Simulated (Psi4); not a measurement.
# M06-L/def2-TZVPPD run of N2 (nitrogen)

What is the vertical ionisation energy of N2 (nitrogen) at M06-L/def2-TZVPPD? 

The calculation is run with Psi4 1.11.

**What was measured.**

From NIST CCCBDB, for the gas: vertical ionisation energy 15.58 eV.

The results are compared with them further down.

## (1) The system as given

N2 has 2 atoms, charge 0, and is taken as a singlet. As SMILES, `N#N`. The coordinates come from a PBE0-D4/def2-TZVP relaxation.

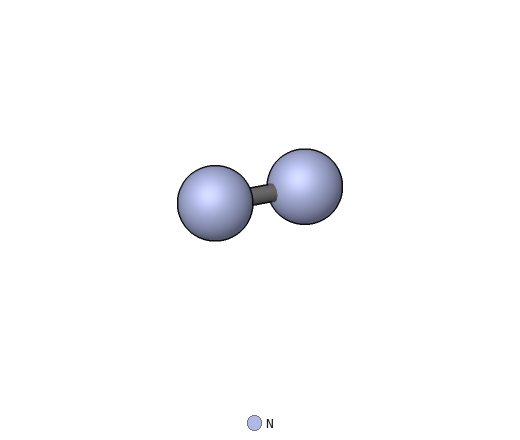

The structure, seen from a chosen angle (nitrogen light blue).

## (2) Energy and forces at M06-L/def2-TZVPPD

n2.inp

```
memory 1600 mb

molecule {
  0 1
  N      0.465500    -0.150300     0.239800
  N     -0.465500     0.150300    -0.239800
  symmetry c1
  no_reorient
  no_com
}

set basis def2-TZVPPD
set puream true
set e_convergence 1e-09
set d_convergence 1e-08
set scf_type pk
set dft_radial_points 99
set dft_spherical_points 590

gradient("m06-l")
print_variables()
```

On the command line:

```console
$ psi4 -n 1 n2.inp n2.out
```

n2.out:

```text
[...]
  Running in c1 symmetry.
[...]
  Nuclear repulsion =   23.798341769446314
[...]
  Multiplicity = 1
[...]
  Nalpha       = 7
  Nbeta        = 7
[...]
    Number of basis functions: 74
[...]
   @RKS iter   1:  -109.49468258827960   -4.15302e-01   5.54089e-03 DIIS/ADIIS
[...]
   @RKS iter   8:  -109.55833726537097   -4.37694e-12   1.46117e-09 DIIS
[...]
    Orbital Energies [Eh]
    ---------------------
    Doubly Occupied:
       1A    -14.264611     2A    -14.263194     3A     -1.078948
       4A     -0.519800     5A     -0.435543     6A     -0.435543
       7A     -0.381111
[...]
  @RKS Final Energy:  -109.55833726537097
   => Energetics <=
    Nuclear Repulsion Energy =             23.7983417694463135
    One-Electron Energy =                -195.0140824570755740
    Two-Electron Energy =                  75.3806480942616872
    DFT Exchange-Correlation Energy =     -13.7232446720034087
    Empirical Dispersion Energy =           0.0000000000000000
    VV10 Nonlocal Energy =                  0.0000000000000000
    Total Energy =                       -109.5583372653709660
[...]
 Multipole Moments:
 ------------------------------------------------------------------------------------
     Multipole            Electronic (a.u.)      Nuclear  (a.u.)        Total (a.u.)
 ------------------------------------------------------------------------------------
 L = 1.  Multiply by 2.5417464519 to convert [e a0] to [Debye]
 Dipole X            :         -0.0000000            0.0000000           -0.0000000
 Dipole Y            :          0.0000000            0.0000000            0.0000000
 Dipole Z            :         -0.0000000            0.0000000           -0.0000000
 Magnitude           :                                                    0.0000000
[...]
  -Total Gradient:
     Atom            X                  Y                   Z
    ------   -----------------  -----------------  -----------------
       1       -0.014343466891     0.004631198865    -0.007388965328
       2        0.014343466891    -0.004631198865     0.007388965328
[...]
```

It took 11 s on 1 thread of Intel Xeon Platinum 8375C at 2.90GHz (Ice Lake), shared host; peak memory 0.84 GiB.

## (3) The doublet cation, same level

calc.inp

```
memory 1.6 GB

molecule {
  1 2
  N      0.465500    -0.150300     0.239800
  N     -0.465500     0.150300    -0.239800
  symmetry c1
  no_reorient
  no_com
}

set reference uks
set puream true
set e_convergence 1e-09
set d_convergence 1e-08
set scf_type pk
set dft_radial_points 99
set dft_spherical_points 590
set maxiter 200

e, wfn = gradient('m06-l/def2-TZVPPD', return_wfn=True)
oeprop(wfn, 'DIPOLE', 'MAYER_INDICES', 'QUADRUPOLE')
```

On the command line:

```console
$ psi4 calc.inp calc.out -n 1
```

calc.out:

```text
[...]
  Running in c1 symmetry.
[...]
  Nuclear repulsion =   23.798341769446314
[...]
  Multiplicity = 2
[...]
  Nalpha       = 7
  Nbeta        = 6
[...]
    Number of basis functions: 74
[...]
   @UKS iter   1:  -108.97699667175463    1.02384e-01   2.82872e-03 ADIIS/DIIS
[...]
   @UKS iter   8:  -108.99436074534520   -2.03215e-12   1.40965e-09 DIIS
[...]
   @S^2 Observed:                7.538375369E-01
[...]
    Orbital Energies [Eh]
    ---------------------
    Alpha Occupied:
       1A    -14.758269     2A    -14.756851     3A     -1.525701
       4A     -0.973353     5A     -0.854233     6A     -0.854233
       7A     -0.848871
    Alpha Virtual:
       8A     -0.469327     9A     -0.469327    10A     -0.168048
      11A     -0.125998    12A     -0.016599    13A      0.018781
      14A      0.018781    15A      0.021147    16A      0.021148
      17A      0.043751    18A      0.043751    19A      0.085471
      20A      0.191860    21A      0.191860    22A      0.192603
      23A      0.192603    24A      0.196660    25A      0.250108
[...]
  @UKS Final Energy:  -108.99436074534520
   => Energetics <=
    Nuclear Repulsion Energy =             23.7983417694463135
    One-Electron Energy =                -188.7647980451382068
    Two-Electron Energy =                  69.2956579866184370
    DFT Exchange-Correlation Energy =     -13.3235624562717518
    Empirical Dispersion Energy =           0.0000000000000000
    VV10 Nonlocal Energy =                  0.0000000000000000
    Total Energy =                       -108.9943607453452046
[...]
  -Total Gradient:
     Atom            X                  Y                   Z
    ------   -----------------  -----------------  -----------------
       1       -0.043933376500     0.014185148202    -0.022632059473
       2        0.043933376498    -0.014185148202     0.022632059472
[...]
 Multipole Moments:
 ------------------------------------------------------------------------------------
     Multipole            Electronic (a.u.)      Nuclear  (a.u.)        Total (a.u.)
 ------------------------------------------------------------------------------------
 L = 1.  Multiply by 2.5417464519 to convert [e a0] to [Debye]
 Dipole X            :          0.0000002            0.0000000            0.0000002
 Dipole Y            :         -0.0000001            0.0000000           -0.0000001
 Dipole Z            :          0.0000001            0.0000000            0.0000001
 Magnitude           :                                                    0.0000002
 L = 2.  Multiply by 1.3450342976 to convert [e a0^2] to [Debye ang]
 Quadrupole XX       :        -15.5622956           10.8334090           -4.7288866
 Quadrupole XY       :          3.0927354           -3.4978762           -0.4051408
[...]
```

Wall time 13 s (1 thread of Intel Xeon Platinum 8375C at 2.90GHz (Ice Lake), shared host); peak memory 0.84 GiB.

## (4) Summary of results

Level: M06-L/def2-TZVPPD.

```
                                          quantity          value
                          singlet N2: total energy  -109.55834 Eh
                         singlet N2: dipole moment         0.00 D
                           singlet N2: HOMO energy      -10.37 eV
                           singlet N2: LUMO energy       -1.36 eV
                         singlet N2: HOMO–LUMO gap        9.01 eV
              singlet N2: largest force on an atom     0.863 eV/Å
                      doublet cation: total energy  -108.99436 Eh
doublet cation: HOMO energy (highest over α and β)      -22.81 eV
 doublet cation: LUMO energy (lowest over α and β)      -20.24 eV
                              doublet cation: ⟨S²⟩          0.754
          doublet cation: largest force on an atom     2.644 eV/Å
vertical ionisation energy (to the doublet cation)      15.347 eV
```

What this shows: The vertical ionisation energy comes to 15.35 eV (354 kcal/mol). The largest force (singlet N2) is 0.86 eV/Å: the shape isn't a stationary point for this species at this level. The negative HOMO energy of the first species, 10.37 eV, lies 4.98 eV below that difference. The measured vertical value is 15.58 eV (NIST CCCBDB): this level is 0.23 eV (1.5 %) too low.
